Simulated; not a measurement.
Single-point calculation, with input and output: MnRh

The run: single-point calculation of MnRh (P4/mmm, 4 atoms in the cell). Method and program: DFT PBEsol, scalar-relativistic, plane waves, PAW, spin-polarised.

The structure derives from an entry of the Crystallography Open Database. It belongs to a series of runs on one base structure; here: ferromagnetic, doubled cell. Figures and captions count atoms from 1; the log counts them from 0 in places.

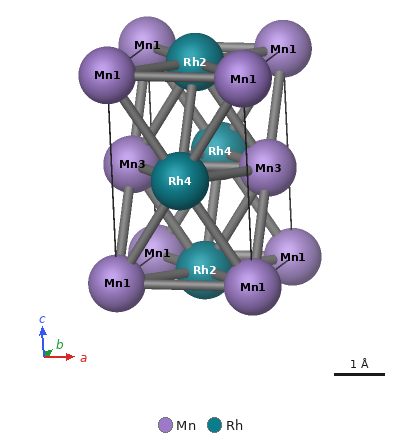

Figure 1. The structure as given in the input (ball-and-stick view of the reduced cell, seen slightly off an axis; atoms are numbered from 1 in the order of the input). Near neighbours in the crystal (not all of them lie inside the picture): Mn has 4 Mn at 2.78 Å and 8 Rh at 2.65 Å; Rh has 8 Mn at 2.65 Å and 4 Rh at 2.78 Å.

Input:
```yaml
crystal:
  lattice:
    - [2.7789289088, 0.0, 0.0]
    - [0.0, 2.7789289088, 3.5599990504]
    - [0.0, 0.0, 7.1199981008]
  atoms:
    - { symbol: Mn, position: [0.0, 0.0, 0.0], spin: 3.5 }
    - { symbol: Rh, position: [0.5, 0.5, 0.0] }
    - { symbol: Mn, position: [0.0, 0.0, 0.5], spin: 3.5 }
    - { symbol: Rh, position: [0.5, 0.5, 0.5] }
basis:
  ecutwfc: 420
  ecutrho_ratio: 4
kpoints:
  mp_grid: { grid: [12, 12, 12] }
hamiltonian:
  xc: pbesol
scf:
  occupations: { method: gaussian, width: 0.05 }
output:
  forces: true
  stress: true
  eigenvalues: true
  populations: true
magnetization:
  spin_polarized: true
```

Launch command:
```bash
dft run input.yaml --threads 4 --pin off --max-ram 9216MiB --backend cpu --events-out ev --progress --plain --runs-dir out
```

Log:
```
Engine: dft, aarch64-unknown-linux-gnu
Pseudopotentials: kind: paw
Pseudopotential: Mn, paw, valence charge 15, recommended cutoff 420 eV (normal), Mn.paw
Pseudopotential: Rh, paw, valence charge 17, recommended cutoff 420 eV (normal), Rh.paw
Functional definition: PBEsol
  exchange = pbesol_x
  correlation = pbesol_c
Crystal: 4 atoms, lattice volume = 54.984 Å³
Basis set: ecut = 420 eV, 1071 PW (Γ), exchange–correlation on 40×64×96 points (8 copies of the dense FFT grid, shifted against one another)
Bands: 43, of which v1, the nominal top of the filled ones, is band 32 counted from 1 (31 counted from 0)
Symmetry: 16 space group operations
Space group: P4/mmm (ITA 123), of the structure as read, at distance tolerance 3.8e-5 Å
Magnetic group: BNS 123.339 (UNI 999), of the structure as read, at distance tolerance 3.8e-5 Å
k-points: 301 of 1728
Non-local potential: Mn, projectors of the file, l = 0: 3, l = 1: 2, l = 2: 3, l = 3: 1
Non-local potential: Rh, projectors of the file, l = 0: 3, l = 1: 2, l = 2: 2, l = 3: 1
PAW form: soft (Blöchl's): semilocal exchange-correlation on the pseudo side does not see the compensation charge
PAW frozen core: Mn, regenerated for the run's functional, and the local potential with it (the file was generated under x = pbe(κ = 0.804, μ = 0.2195149727645171), c = pbe(β = 0.06672455060314922))
PAW frozen core: Rh, regenerated for the run's functional, and the local potential with it (the file was generated under x = pbe(κ = 0.804, μ = 0.2195149727645171), c = pbe(β = 0.06672455060314922))
PAW one-centre angular grid: Mn, 590 points (default); XC on 64 Gauss nodes
PAW one-centre angular grid: Rh, 590 points (default); XC on 64 Gauss nodes
Initial density: superposition of atomic densities (chi_scale 0.1, normalization cell)
Starting moments: Σ|m| = 7 μB on 2 of 4 sites
Initial wavefunctions: pseudopotential atomic-orbital guess
Functional: x = pbesol(κ = 0.804, μ = 0.12345679012345678), c = pbesol(β = 0.046)
SCF iter   1: F=—  HF=-20417.185395 eV  |F-HF|=—  |Δ(HF+E_count)|=         —  Δρ=1.26e-1 (↑1.26e-1 ↓9.07e-2)  dr2=1.05e1  dr2_m=3.84e0  M=3.866 μB ∫|m|=4.470 μB  β_m=0.30  ethr=3.10e-3  ⟨swp⟩=5.3  Hψ=81712  notcnv=0  defer=96
Mixer restart at iter 1: flushing history
preconditioner: auto → Kerker (q_TF=auto, 2.798 Å⁻¹)  [metal: Δε(μ)=0.002 eV  Ē_g=6.813 eV  σ=0.050 eV  W_gap=0.02  n_scr=18 (ndim 8)  ℏωp=28.3 eV  f_vac=0.000  D(μ)=5.39/eV (n_scr^D=72)]
spin=Collinear: Kerker preconditioning applied to the charge; magnetization (m = ρ↑ − ρ↓) channel mixes plain (no charge-response kernel on spin).
SCF iter   2: F=—  HF=-20414.801570 eV  |F-HF|=—  |Δ(HF+E_count)|=    2.38e0  Δρ=3.76e-2 (↑3.33e-2 ↓3.76e-2)  dr2=2.65e0  dr2_m=1.23e-1  M=5.959 μB ∫|m|=6.385 μB  β_m=0.33  ethr=3.10e-3  ⟨swp⟩=2.2  Hψ=43623  notcnv=0  defer=1903
SCF iter   3: F=—  HF=-20414.716168 eV  |F-HF|=—  |Δ(HF+E_count)|=   8.54e-2  Δρ=2.39e-2 (↑2.13e-2 ↓2.39e-2)  dr2=3.75e-1  dr2_m=1.68e-1  M=6.318 μB ∫|m|=6.675 μB  β_m=0.50  ethr=3.10e-3  ⟨swp⟩=2.3  Hψ=36083  notcnv=0  defer=1903
SCF iter   4: F=—  HF=-20414.858649 eV  |F-HF|=—  |Δ(HF+E_count)|=   1.42e-1  Δρ=2.26e-2 (↑2.26e-2 ↓1.32e-2)  dr2=1.03e-1  dr2_m=1.43e-1  M=6.574 μB ∫|m|=6.886 μB  β_m=0.57  ethr=5.86e-4  ⟨swp⟩=2.1  Hψ=36571  notcnv=0  defer=1781
SCF iter   5: F=—  HF=-20414.922156 eV  |F-HF|=—  |Δ(HF+E_count)|=   6.35e-2  Δρ=1.13e-2 (↑1.13e-2 ↓7.44e-3)  dr2=1.56e-2  dr2_m=4.24e-2  M=6.621 μB ∫|m|=6.913 μB  β_m=0.62  ethr=1.61e-4  ⟨swp⟩=2.6  Hψ=40522  notcnv=0  defer=1781
SCF iter   6: F=—  HF=-20414.925722 eV  |F-HF|=—  |Δ(HF+E_count)|=   3.57e-3  Δρ=6.02e-3 (↑6.02e-3 ↓3.44e-3)  dr2=6.11e-3  dr2_m=1.09e-2  M=6.659 μB ∫|m|=6.941 μB  β_m=0.77  ethr=2.44e-5  ⟨swp⟩=1.9  Hψ=33832  notcnv=0  defer=1772
SCF iter   7: F=—  HF=-20414.923753 eV  |F-HF|=—  |Δ(HF+E_count)|=   1.97e-3  Δρ=2.39e-3 (↑1.68e-3 ↓2.39e-3)  dr2=9.10e-4  dr2_m=1.97e-3  M=6.686 μB ∫|m|=6.958 μB  β_m=0.88  ethr=9.54e-6  ⟨swp⟩=2.0  Hψ=36559  notcnv=0  defer=1760
SCF iter   8: F=—  HF=-20414.923980 eV  |F-HF|=—  |Δ(HF+E_count)|=   2.27e-4  Δρ=1.81e-3 (↑1.81e-3 ↓1.48e-3)  dr2=8.93e-5  dr2_m=1.35e-3  M=6.688 μB ∫|m|=6.962 μB  β_m=0.94  ethr=1.42e-6  ⟨swp⟩=2.1  Hψ=36838  notcnv=0  defer=1744
SCF iter   9: F=—  HF=-20414.923873 eV  |F-HF|=—  |Δ(HF+E_count)|=   1.07e-4  Δρ=1.14e-3 (↑1.14e-3 ↓8.32e-4)  dr2=4.74e-5  dr2_m=4.87e-4  M=6.694 μB ∫|m|=6.967 μB  β_m=0.97  ethr=1.40e-7  ⟨swp⟩=2.2  Hψ=34454  notcnv=0  defer=1733
SCF iter  10: F=—  HF=-20414.923809 eV  |F-HF|=—  |Δ(HF+E_count)|=   6.40e-5  Δρ=1.14e-4 (↑4.32e-5 ↓1.14e-4)  dr2=1.78e-5  dr2_m=8.46e-7  M=6.699 μB ∫|m|=6.971 μB  β_m=0.99  ethr=7.41e-8  ⟨swp⟩=2.0  Hψ=43015  notcnv=0  defer=1733
SCF iter  11: F=—  HF=-20414.923809 eV  |F-HF|=—  |Δ(HF+E_count)|=   2.15e-7  Δρ=2.38e-5 (↑2.38e-5 ↓1.61e-5)  dr2=5.10e-7  dr2_m=7.28e-8  M=6.697 μB ∫|m|=6.971 μB  β_m=0.99  ethr=2.78e-8  ⟨swp⟩=1.4  Hψ=26860  notcnv=0  defer=1733
SCF iter  12: F=—  HF=-20414.923809 eV  |F-HF|=—  |Δ(HF+E_count)|=   1.57e-8  Δρ=4.94e-6 (↑2.33e-6 ↓4.94e-6)  dr2=7.68e-9  dr2_m=5.97e-9  M=6.697 μB ∫|m|=6.971 μB  β_m=1.00  ethr=7.97e-10  ⟨swp⟩=2.1  Hψ=33298  notcnv=0  defer=1733
SCF iter  13: F=-20414.923809 eV  HF=-20414.923809 eV  |F-HF|=1.75e-8  |Δ(HF+E_count)|=   5.13e-9  Δρ=2.91e-6 (↑2.46e-6 ↓2.91e-6)  dr2=1.79e-8  dr2_m=7.51e-11  M=6.697 μB ∫|m|=6.971 μB  ethr=1.20e-11  ⟨swp⟩=7.5  Hψ=88947  notcnv=0
SCF 1 converged in 13 iterations: F = -20414.923809 eV  dr2 = 1.79e-8
  greatest PAW one-centre occupation: 1.001 electrons in one spin orbital (limit 2), on the Mn atom at site 2 (counted from 0), in its partial waves of l = 1
```

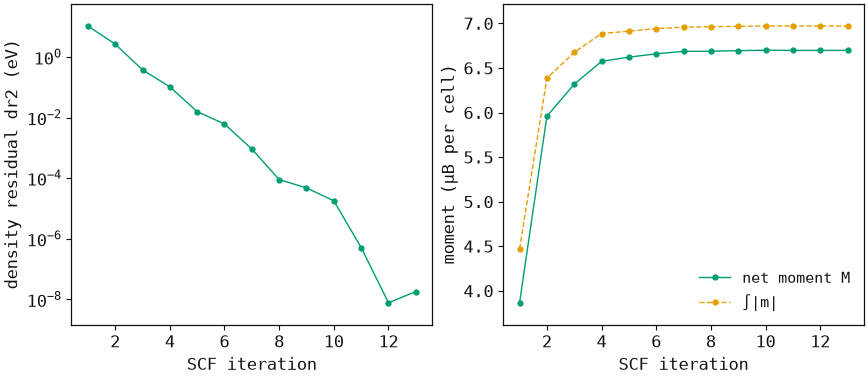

Figure 2. Convergence of the self-consistent field: density residual dr2 and magnetic moment against the SCF iteration. The residual comes down, with one marked jump up, by a factor of about 2.5, at step 13. The net moment goes from 3.9 to 6.7 μB per cell.

```
WARN: an SCF from antiferromagnetic starting moments (-3.50, 0.00, 3.50, 0.00 Bohr magnetons, atom by atom) was not made, by what the run has read of turns of its moments that order reads lower: the deck asks for what bars it, or types moments that do (magnetization.spin_polarized, in the input reference, names some of the keys), or the run goes by scf.lower_state_search: light, the default, which as a rule tries one only behind a close that has lost an order of both signs, or on which an open d or half-filled 4f shell of a PAW file has lost a moment that was set nearer to Hund's than to what is left; or, under a Hubbard U, one that names an f shell that the input leaves bare beside given moments, or a larger moment for a shell of low spin that is given one. standard, with a start from the atoms, tries one behind each close (in a relaxation, ahead of its steps or at their end). To set out from that order, type those moments (crystal.atoms[].spin; where shells were raised to Hund's moment, beside crystal.symmetry.detect: false) under scf.lower_state_search: light. The bands of the close that named these starting moments, or of the one ahead of a search that led to it (under cold or Methfessel-Paxton smearing those of the Gaussian ahead of it) read a cost of -530.12 meV for the turn to them, carried on from a small turn (-530.12 by the pairs of d shells alone)
SCF converged after 13 iterations
Magnetization: 6.6973 μB (35.3487 up, 28.6513 down)
Absolute magnetization: 6.9629 μB (∫|ρ↑−ρ↓|, with the PAW one-centre terms)
Spin contamination: 0.3498 ħ² per cell (⟨S²⟩ above its minimum at these occupations)
Per-site moments (μB) at R_I (Å): [(3.187340312169536, 1.0936791077758272), (0.07824159485006747, 1.0936791077758272), (3.187340312169536, 1.0936791077758272), (0.07824159485006747, 1.0936791077758272)]
Free energy (F): -20414.923809 eV
Harris-Foulkes:  -20414.923809 eV  (|F-HF|=1.75e-8)
Internal energy: -20414.917597 eV  (E = F + TS)
E sigma→0 (E₀):  -20414.920703 eV
Entropy (-TS):   -0.006211 eV (-1.553 meV/atom)
Fermi energy:    18.813903 eV
--- Per-component energies (eV) ---
  E_band       = -640.674672
  E_kinetic    = 1749.499669
  E_local      = -6804.276479  (includes V_loc(G=0)·N_el)
  E_nonlocal   = 1204.512404
  E_hartree    = 2597.163360
  E_xc         = -665.336920
  E_vxc        = -843.928370  (∫ρ·V_xc dr)
  E_paw        = -9590.414848  (= ΣΔE_a)
  E_vpaw       = -1140.814395  (= ΣTr[D̂ρ^β])
  E_aug_tail   = 0.001624  (compensation charges beyond the density's cutoff)
  E_ewald      = -8906.958109
  E_core_change = 0.891700  (= ΣΔE_core)
  E_smearing   = -0.006211  (= −TS)
  E_closure    = 0.000000  (closes the sum)
  Σ components = -20414.923809   (vs F -20414.923809, Δ=0.00e0)
--- Forces (eV/Å), atoms counted from 1 ---
  atom   1  Mn     0.00000000    -0.00000000     0.00000000
  atom   2  Rh    -0.00000000    -0.00000000     0.00000000
  atom   3  Mn     0.00000000     0.00000000     0.00000000
  atom   4  Rh    -0.00000000     0.00000000     0.00000000
  max |Σ_I F_I| component: 4.41e-29 eV/Å
--- Stress (GPa, compression-positive) ---
       -6.517708      -0.000000       0.000000
        0.000000      -6.199864       0.000000
        0.000000       0.000000     -13.139791
  P = ⅓ Tr σ = -8.6191 GPa (-86.191 kbar)
--- Band table (eV; the first three rows and the last of 602) ---
  k-point 0 ↑: bands = ["-61.7785", "-61.7643", "-59.6093", "-59.5855", "-30.7162", "-30.6309", "-30.6255", "-30.5800", "-30.5770", "-30.5622", "-27.6333", "-27.5148", "-27.5045", "-27.3681", "-27.3652", "-27.3480", "10.7388", "13.1220", "13.2952", "13.6369", "13.6726", "15.7569", "15.7681", "16.0763", "16.0773", "16.4990", "16.5552", "16.6555", "17.2528", "17.9466", "18.1664", "18.6479", "19.0409", "19.0494", "19.0757", "19.1460", "19.2198", "19.3055", "19.3056", "22.7783", "25.7837", "26.0318", "30.2947"]
  k-point 1 ↑: bands = ["-61.7782", "-61.7646", "-59.6089", "-59.5860", "-30.7136", "-30.6303", "-30.6250", "-30.5820", "-30.5767", "-30.5624", "-27.6292", "-27.5153", "-27.5054", "-27.3702", "-27.3679", "-27.3484", "10.8042", "13.1541", "13.3318", "13.6701", "13.6878", "15.7775", "15.8059", "16.0713", "16.0981", "16.4657", "16.5460", "16.6542", "17.2486", "17.8799", "17.9316", "18.5479", "18.7626", "18.9919", "19.0482", "19.1604", "19.1950", "19.2734", "19.5779", "22.8228", "25.8940", "26.2742", "30.0924"]
  k-point 2 ↑: bands = ["-61.7775", "-61.7652", "-59.6078", "-59.5872", "-30.7060", "-30.6287", "-30.6238", "-30.5880", "-30.5758", "-30.5630", "-27.6173", "-27.5167", "-27.5077", "-27.3850", "-27.3671", "-27.3497", "10.9974", "13.2329", "13.4382", "13.7363", "13.7694", "15.8232", "15.9326", "16.0481", "16.1530", "16.3084", "16.5705", "16.6599", "17.2430", "17.3837", "17.8904", "18.1054", "18.4750", "18.7762", "18.8123", "18.9299", "19.1634", "19.2241", "20.2279", "22.9157", "25.9732", "27.1298", "29.5693"]
  k-point 300 ↓: bands = ["-59.4962", "-59.4722", "-58.2952", "-58.2824", "-27.7117", "-27.6492", "-27.6460", "-27.5974", "-27.3603", "-27.2703", "-27.2283", "-27.1745", "-27.1704", "-27.1293", "-27.1202", "-27.0932", "13.5025", "13.6798", "14.3124", "14.7141", "14.7733", "14.7739", "16.5090", "16.8588", "17.2726", "19.1307", "19.4039", "19.4498", "19.7245", "20.0094", "20.4716", "21.0712", "21.0717", "21.1606", "21.2141", "21.3999", "21.4038", "21.4070", "21.4123", "21.6867", "26.7488", "27.2054", "28.9723"]
--- Löwdin populations: 4 sites ---
  site symbol       q [e]    m [muB]
     0     Mn     14.5148     3.3281
     1     Rh     17.1818     0.0455
     2     Mn     14.5148     3.3281
     3     Rh     17.1818     0.0455
  spilling = 0.009482 (of n_electrons = 64.000000)
```

File populations.tsv:
```
# site	symbol	l	j	q_up	q_dn
# orbitals = lowdin
# n_electrons = 64.000000
# spilling = 0.009482
0	Mn	0_3S	-	0.999180	0.999322
0	Mn	0_4S	-	0.414939	0.426311
0	Mn	1_3P	-	2.998621	2.998215
0	Mn	2_3D	-	4.508696	1.169527
1	Rh	0_4S	-	0.994901	0.994660
1	Rh	0_5S	-	0.424999	0.469873
1	Rh	1_4P	-	2.997359	2.996073
1	Rh	2_4D	-	4.196370	4.107539
2	Mn	0_3S	-	0.999180	0.999322
2	Mn	0_4S	-	0.414939	0.426311
2	Mn	1_3P	-	2.998621	2.998215
2	Mn	2_3D	-	4.508696	1.169527
3	Rh	0_4S	-	0.994901	0.994660
3	Rh	0_5S	-	0.424999	0.469873
3	Rh	1_4P	-	2.997359	2.996073
3	Rh	2_4D	-	4.196370	4.107539
```

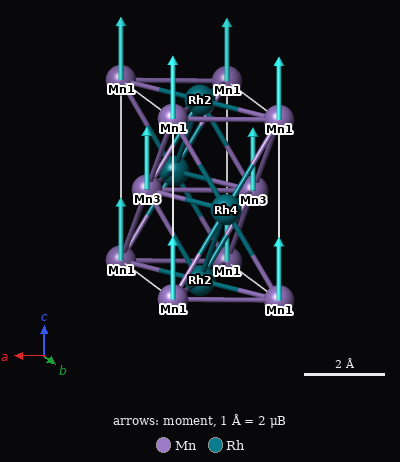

Figure 3. Magnetic moments of the sites as teal arrows (ball-and-stick view of the reduced cell, seen at an oblique angle; atoms are numbered from 1 in the order of the input); small moments hardly show. The run is collinear, so the axis drawn is arbitrary. Site moments: Mn1, Mn3 (3.19 μB); Rh2, Rh4 (0.08 μB). They are counted near the atoms and needn't add up to the moment of the cell.

Key numbers:

| quantity | value |
| --- | --- |
| outcome | converged |
| space group (tolerance 0.01 Å) | P4/mmm (123) |
| electrons treated | 64 |
| free energy | −20414.9238 eV |
| Fermi energy | 18.814 eV |
| gap on the k-point mesh | none (metallic) |
| net moment of the cell | 6.70 μB |
| integrated absolute moment | 6.96 μB |
| pressure | −8.62 GPa |
| largest force (length of the vector) | under 0.001 eV/Å |
| hardware | 4 threads of Arm Neoverse N1, 24 GiB of memory available, shared host |
| wall time | 58 s (CPU time 3.7 min) |
| peak memory | 1.2 GiB |

Notes:

The electronic state found may not be the lowest one. The program warns: another magnetic order may lie lower.
